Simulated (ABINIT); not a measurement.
# Ca2Sn (Fm-3m): a self-consistent loop beyond G0W0, cycle by cycle, part 3 of 3

Wanted: G0W0 and self-consistent gaps of Ca2Sn (Fm-3m), with the cost of the cycles.

ABINIT 10.8.3; PBEsol and many-body steps on it, plane waves. Known limits of the many-body steps: not at the basis limit; mesh may overstate the screening; no spin-orbit coupling; coarse k mesh.

So far. Step 11 (QSGW, cycle 3): Against the cycle before, the gap moves by +0.043 eV.

**14. QSGW, cycle 4**

This step: QSGW on PBEsol, plane waves, norm-conserving pseudopotentials.

run.abi

```
acell 3*1.0 Angstrom
rprim 
  0.000000000000 3.780530860000 3.780530860000
  3.780530860000 0.000000000000 3.780530860000
  3.780530860000 3.780530860000 -0.000000000000
ntypat 2
znucl 20 50
natom 3
typat 1 1 2
xred 
  0.750000000000 0.750000000000 0.750000000000
  0.250000000000 0.250000000000 0.250000000000
  0.000000000000 0.000000000000 0.000000000000
pp_dirpath "pseudos"
pseudos "Ca.upf, Sn.upf"
ecut 38
ngkpt 2 2 2
nshiftk 1
shiftk 0 0 0
kptopt 1
chksymbreak 0
istwfk *1
occopt 1
irdwfk 1
optdriver 4
nband 65
gwcalctyp 28
ecutsigx 38
symsigma 0
nkptgw 3
kptgw 
  0.0000000000 0.0000000000 0.0000000000
  0.5000000000 0.0000000000 0.0000000000
  0.5000000000 0.5000000000 0.0000000000
bdgw 
  18 30
  18 30
  18 30
ecuteps 3.2
irdscr 1
ppmodel 1
irdqps 1
rhoqpmix 0.3
indata_prefix "in"
outdata_prefix "out"
tmpdata_prefix "tmp"
```

Command:

```sh
$ OMP_NUM_THREADS=1 mpirun -n 4 abinit run.abi > log
```

Numbers of over 12 decimals in the logs are rounded to 6 here.

Output:

```text
.Version 10.8.3 of ABINIT. v10.8.2 released Aug 2026.

 Symmetries : space group Fm -3 m (#225); Bravais cF (face-center cubic)
[... echo of the input left out ...]
== DATASET  1 ==================================================================
-   mpi_nproc: 4, omp_nthreads: 1 (-1 if OMP is not activated)

--- !DatasetInfo
iteration_state: {dtset: 1, }
dimensions: {natom: 3, nkpt: 3, mband: 65, nsppol: 1, nspinor: 1, nspden: 1, mpw: 8192, }
cutoff_energies: {ecut:  38.0, pawecutdg:  -1.0, }
[...]
Convergence of QP corrections
 >>>>> For spin  1 <<<<<
.  kptgw no:  1; Maximum DeltaE = (   0.000   0.000) for band index:  1
.  kptgw no:  2; Maximum DeltaE = (   0.000   0.000) for band index:  1
.  kptgw no:  3; Maximum DeltaE = (   0.006   0.000) for band index:  1

== END DATASET(S) ==============================================================
================================================================================

 -outvars: echo values of variables after computation  --------
           etotal      0.0000000000E+00
            nband          65
             nkpt           3
          spgroup         225
 [... the other variables as echoed above ...]

 Calculation completed.
```

Run time: 56 s. Hardware: 4 MPI ranks of AMD EPYC 7571, shared host; peak memory 1.6 GiB.

Numbers from this step:

```yaml
quasiparticle_gap_on_the_points_computed: 0.8920 eV
gap_of_the_density_functional_on_the_mesh: 0.6338 eV
k_of_the_valence_top: 0.5, 0, 0
k_of_the_conduction_bottom: 0.5, 0.5, 0
least_direct_quasiparticle_gap_on_the_computed_points: 1.253 eV
```

Against the cycle before, the gap moves by +0.022 eV.

**15. Screening, 2×2×2 mesh, 65 bands, screening to 87.1 eV**

This step: RPA screening on PBEsol, plane waves, norm-conserving pseudopotentials.

Edit run.abi of step 14 so:

```diff
@@ -24,21 +24,13 @@
 irdwfk 1
-optdriver 4
+optdriver 3
 nband 65
+ecuteps 3.2
+inclvkb 2
+awtr 1
+symchi 1
 gwcalctyp 28
-ecutsigx 38
-symsigma 0
-nkptgw 3
-kptgw 
-  0.0000000000 0.0000000000 0.0000000000
-  0.5000000000 0.0000000000 0.0000000000
-  0.5000000000 0.5000000000 0.0000000000
-bdgw 
-  18 30
-  18 30
-  18 30
-ecuteps 3.2
-irdscr 1
-ppmodel 1
-irdqps 1
-rhoqpmix 0.3
+mbpt_sciss 0.467 eV
+nqptdm 1
+qptdm 
+  0 0 0
 indata_prefix "in"
```

Output:

```text
.Version 10.8.3 of ABINIT. v10.8.2 released Aug 2026.

 Symmetries : space group Fm -3 m (#225); Bravais cF (face-center cubic)
[... echo of the input left out ...]
== DATASET  1 ==================================================================
-   mpi_nproc: 4, omp_nthreads: 1 (-1 if OMP is not activated)

--- !DatasetInfo
iteration_state: {dtset: 1, }
dimensions: {natom: 3, nkpt: 3, mband: 65, nsppol: 1, nspinor: 1, nspden: 1, mpw: 8192, }
cutoff_energies: {ecut:  38.0, pawecutdg:  -1.0, }
[...]
[... chi0 elements left out ...]
 For q-point:  0.000010 0.000020 0.000030
  dielectric constant =  33.8717
  dielectric constant without local fields =  41.5639

  Average fulfillment of the sum rule on Im[epsilon] for q-point    1 :     36.32  [%]
[... wings left out ...]
== END DATASET(S) ==============================================================
================================================================================

 -outvars: echo values of variables after computation  --------
           etotal      0.0000000000E+00
            nband          65
             nkpt           3
          spgroup         225
 [... the other variables as echoed above ...]

 Calculation completed.
```

Wall time 15 s (4 MPI ranks); peak memory 0.79 GiB.

This step gave:

```yaml
eps_infinity_with_local_fields_on_this_mesh_along_the_program_s_q_direction: 33.87
the_same_without_local_fields: 41.56
plasma_frequency: 23.15 eV
plane_waves_in_the_screening_matrix: 181
```

This screening uses the functional's bands under a rigid shift, the mean opening of the cycle before.

**16. Screening, 2×2×2 mesh, 65 bands, screening to 87.1 eV**

This step: RPA screening on PBEsol from quasiparticle energies and orbitals, plane waves, norm-conserving pseudopotentials.

Edit run.abi of step 15 so:

```diff
@@ -30,7 +30,8 @@
 symchi 1
+irdqps 1
 gwcalctyp 28
-mbpt_sciss 0.467 eV
-nqptdm 1
+nqptdm 2
 qptdm 
-  0 0 0
+  0.5000000000 0.0000000000 0.0000000000
+  0.5000000000 0.5000000000 0.0000000000
 indata_prefix "in"
```

mrgscr.stdin

```
2
merged
q0_SCR
out_SCR
1
```

Command:

```sh
$ OMP_NUM_THREADS=1 mpirun -n 4 abinit run.abi > log; mrgscr < mrgscr.stdin
```

Output:

```text
.Version 10.8.3 of ABINIT. v10.8.2 released Aug 2026.

 Symmetries : space group Fm -3 m (#225); Bravais cF (face-center cubic)
[... echo of the input left out ...]
== DATASET  1 ==================================================================
-   mpi_nproc: 4, omp_nthreads: 1 (-1 if OMP is not activated)

--- !DatasetInfo
iteration_state: {dtset: 1, }
dimensions: {natom: 3, nkpt: 3, mband: 65, nsppol: 1, nspinor: 1, nspden: 1, mpw: 8192, }
cutoff_energies: {ecut:  38.0, pawecutdg:  -1.0, }
[...]
q-point number  2        q = ( 0.500000, 0.500000, 0.000000) [r.l.u.]
--------------------------------------------------------------------------------
[... chi0 elements left out ...]
  Average fulfillment of the sum rule on Im[epsilon] for q-point    3 :     41.94  [%]

== END DATASET(S) ==============================================================
================================================================================

 -outvars: echo values of variables after computation  --------
           etotal      0.0000000000E+00
            nband          65
             nkpt           3
          spgroup         225
 [... the other variables as echoed above ...]

 Calculation completed.
```

Elapsed: 15 s, on 4 MPI ranks; peak memory 0.85 GiB.

Numbers from this step:

* plasma frequency: 23.15 eV
* plane waves in the screening matrix: 181

This screening reads the quasiparticle levels of the cycle before.

**17. QSGW, cycle 5**

This step: QSGW on PBEsol, plane waves, norm-conserving pseudopotentials.

Edit run.abi of step 16 so:

```diff
@@ -24,14 +24,21 @@
 irdwfk 1
-optdriver 3
+optdriver 4
 nband 65
-ecuteps 3.2
-inclvkb 2
-awtr 1
-symchi 1
-irdqps 1
 gwcalctyp 28
-nqptdm 2
-qptdm 
+ecutsigx 38
+symsigma 0
+nkptgw 3
+kptgw 
+  0.0000000000 0.0000000000 0.0000000000
   0.5000000000 0.0000000000 0.0000000000
   0.5000000000 0.5000000000 0.0000000000
+bdgw 
+  18 30
+  18 30
+  18 30
+ecuteps 3.2
+irdscr 1
+ppmodel 1
+irdqps 1
+rhoqpmix 0.3
 indata_prefix "in"
```

Command:

```sh
$ OMP_NUM_THREADS=1 mpirun -n 4 abinit run.abi > log
```

Output:

```text
.Version 10.8.3 of ABINIT. v10.8.2 released Aug 2026.

 Symmetries : space group Fm -3 m (#225); Bravais cF (face-center cubic)
[... echo of the input left out ...]
== DATASET  1 ==================================================================
-   mpi_nproc: 4, omp_nthreads: 1 (-1 if OMP is not activated)

--- !DatasetInfo
iteration_state: {dtset: 1, }
dimensions: {natom: 3, nkpt: 3, mband: 65, nsppol: 1, nspinor: 1, nspden: 1, mpw: 8192, }
cutoff_energies: {ecut:  38.0, pawecutdg:  -1.0, }
[...]
Convergence of QP corrections
 >>>>> For spin  1 <<<<<
.  kptgw no:  1; Maximum DeltaE = (   0.000   0.000) for band index:  1
.  kptgw no:  2; Maximum DeltaE = (****************) for band index:  1
.  kptgw no:  3; Maximum DeltaE = (   0.001   0.001) for band index:  1

== END DATASET(S) ==============================================================
================================================================================

 -outvars: echo values of variables after computation  --------
           etotal      0.0000000000E+00
            nband          65
             nkpt           3
          spgroup         225
 [... the other variables as echoed above ...]

 Calculation completed.
```

Wall time 52 s (4 MPI ranks); peak memory 1.6 GiB.

Numbers from this step:

```
quasiparticle gap on the points computed              : 0.9040 eV
gap of the density functional on the mesh             : 0.6338 eV
k of the valence top                                  : 0.5, 0, 0
k of the conduction bottom                            : 0.5, 0.5, 0
least direct quasiparticle gap on the computed points : 1.264 eV
```

Against the cycle before, the gap moves by +0.012 eV.

**18. Side by side**

Times are wall times on 4 MPI ranks of AMD EPYC 7571, shared host, good to a factor of about two. A run's time includes the screening step that it read.

```csv
run,mesh,bands,screening cutoff (eV),DFT gap (eV),gap on the mesh (eV),direct (eV),ε∞ used,time
G0W0,2×2×2,65,87.1,0.634,0.770,1.043,46.05,43 s
"QSGW, cycle 1",2×2×2,65,87.1,0.634,0.805,1.174,46.05,90 s
"QSGW, cycle 2",2×2×2,65,87.1,0.634,0.827,1.195,34.49,88 s
"QSGW, cycle 3",2×2×2,65,87.1,0.634,0.870,1.232,34.66,90 s
"QSGW, cycle 4",2×2×2,65,87.1,0.634,0.892,1.253,34.14,87 s
"QSGW, cycle 5",2×2×2,65,87.1,0.634,0.904,1.264,33.87,81 s
```

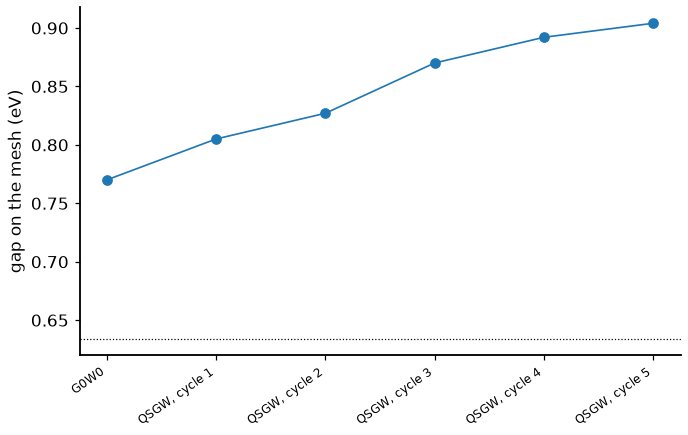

The gap through the cycles; the dotted line is the starting gap.

**19. Summary of results**

* G0W0: 0.770 eV
* QSGW, cycle 1: 0.805 eV
* QSGW, cycle 2: 0.827 eV
* QSGW, cycle 3: 0.870 eV
* QSGW, cycle 4: 0.892 eV
* QSGW, cycle 5: 0.904 eV
* known limits: not at the basis limit; mesh may overstate the screening; no spin-orbit coupling; coarse k mesh

**Reading.** Only the bands that the input lists are updated; the others, empty or deep, keep the functional's energies or take a rigid shift. QSGW ends at 0.90 eV, +0.13 eV from G0W0, after 5 cycles that took 6.9 min beside the first screening; the last moved the gap by 0.012 eV. Bands and cutoff are finite, so the gap is not at the basis limit. The miss can reach some tenths of an eV and take either sign; the mesh is an error of its own. The 2×2×2 mesh is coarse for this cell, which bears on the long-range parts of exchange and screening. The RPA ε∞ on this mesh reaches over 25; with a narrow direct gap a coarse mesh can overstate it, and the correction is then too small. In the updated screening the q = 0 part is built from Kohn-Sham bands under a rigid shift, the other q from the quasiparticle levels. The many-body steps are scalar-relativistic: spin-orbit coupling is not in them.

[Paths, hosts, dates, memory and timing lines, banners, echoed tables and standing remarks are left out of the program output.]

[Logs are printed without paths, hosts, clocks, repeated set-up lines and the standing remarks that a program may print on its own settings, such as how far it seeks lower states.]

[Runs of the session that timed out or met a known fault of the program may be left out.]

[Hosts, paths, dates, database ids (printed as entryN), source tags and the programs' standing remarks are cut or masked in the printed files.]

[G0W0 gaps are taken among the corrected bands and points alone; a level outside them can change the order at an edge.]

[Where the unnamed code stands beside ABINIT at settings called matched, ABINIT's density can come from a denser mesh and the files from another edition; pairs whose starting gaps differed by over 0.03 eV were left out, so agreement reads better than it is.]
